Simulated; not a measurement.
# Vibrational spectrum of crystalline BaBi₃

BaBi₃ (space group Pm3̄m, No. 221); a = 5.055 Å. The plot shows phonons computed with PBEsol by density-functional perturbation theory on 2 × 2 × 2 wavevectors, at the computed lattice constants.

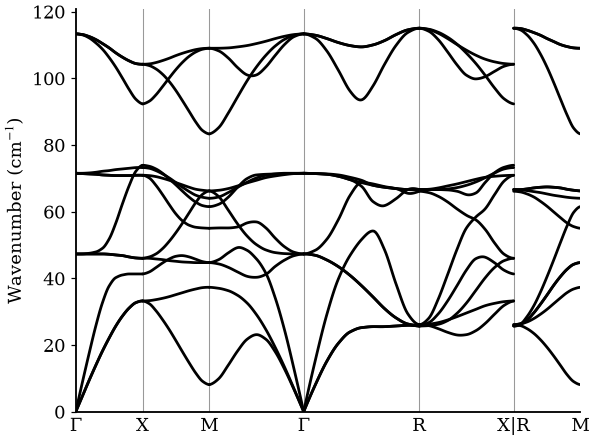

On the lines shown the spectrum ends at 115 cm⁻¹, at R. A gap from 73.9 to 83.3 cm⁻¹ parts the lower 9 branches from the upper 3 on these lines. The slopes of the acoustic branches next to Γ give speeds of sound towards X of 1.4 km/s for the two transverse waves and 2.7 km/s for the longitudinal one. The zero-point energy comes to 11.8 meV per atom.

The structure is taken as given: this run doesn't tell whether it is the form that the compound takes at room conditions.

The run (DFPT phonons and electron-phonon coupling, PBEsol, BaBi3, 4 atoms, k-mesh 6×6×6, cutoff 420 eV, q-mesh 2×2×2, dense mesh 8×8×8) took 3.7 min on 8 threads of Arm Neoverse V2, shared host.
